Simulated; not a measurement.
# Geometry relaxation of Zn₁₆AsO₁₅ (charge −1) (part 4 of 4)

Continued. System: Zn₁₆AsO₁₅ (defect cell, 32 atoms in the cell, total charge −1). Method: DFT, PBE, plane-wave PAW, default files, scalar-relativistic, no spin polarisation; cutoff 420 eV, 3×3×2 k-mesh, Fermi–Dirac smearing of 0.01 eV. The structure derives from an entry of the Crystallography Open Database. It belongs to a series of runs on one base structure; here: As on a O site, charge -1, ions relaxed.

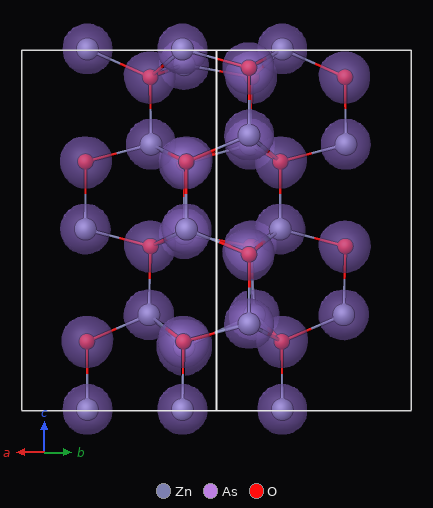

Figure 1. Isosurface of the valence charge density (pseudo) at 1 e/Å³ (purple), seen along [110]. Sticks mark near contacts. The outline is the calculation cell. At this value the density breaks into separate islands; it holds about 70 % of the electrons treated as valence. It is pinched off along the Zn–O (1.94 Å), Zn–As (2.23 Å), Zn–O (1.98 Å) and Zn–O (2.04 Å) contacts. On the grid the lowest density along these lines, outside the cores, is 0.66 e/Å³ (Zn–O, 1.94 Å), 0.61 e/Å³ (Zn–As, 2.23 Å), 0.58 e/Å³ (Zn–O, 1.98 Å) and 0.53 e/Å³ (Zn–O, 2.04 Å). The plotted fields are those of the smooth pseudo-waves, so they aren't physical inside the PAW spheres.

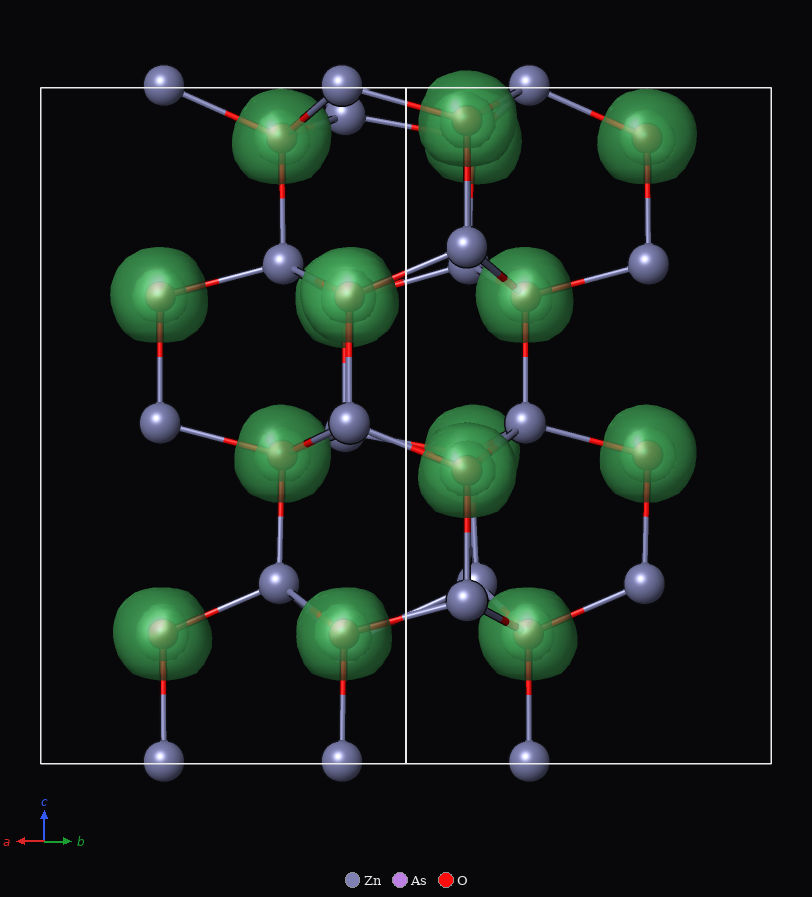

Figure 2. Isosurface of the electron localisation function at 0.75 (green), seen along [110]. Only the valence region is drawn (cores and ρ < 0.01 e/Å³ removed). Sticks mark near contacts. The outline is the calculation cell. Values along some short contacts: Zn–O (1.94 Å): the ELF is about 0.25 at the midpoint. Zn–As (2.23 Å): the ELF is about 0.55 at the midpoint.

## Results in brief

```json
{"quantity": "outcome", "value": "converged"}
{"quantity": "electrons treated", "value": "298"}
{"quantity": "free energy", "value": "−66465.5643 eV"}
{"quantity": "Fermi energy", "value": "9.534 eV"}
{"quantity": "pressure", "value": "11.44 GPa"}
{"quantity": "final volume", "value": "380.79 Å³"}
{"quantity": "field gradient V_zz (10²¹ V/m²)", "value": "Zn 1.00, Zn 1.63, Zn 1.00, Zn 1.63, Zn 1.00, Zn 1.63, Zn 3.51, Zn −1.91 (the first 8 of 32 sites)"}
{"quantity": "largest force (length of the vector) at the end", "value": "0.038 eV/Å"}
{"quantity": "wall time", "value": "6.3 min"}
{"quantity": "peak memory", "value": "1 GiB"}
```

Warnings of the run: the SCF threshold is looser than advised for the printed stress.

Hardware: one thread of Arm Neoverse V2. The host was shared with other jobs. The program was a development build.
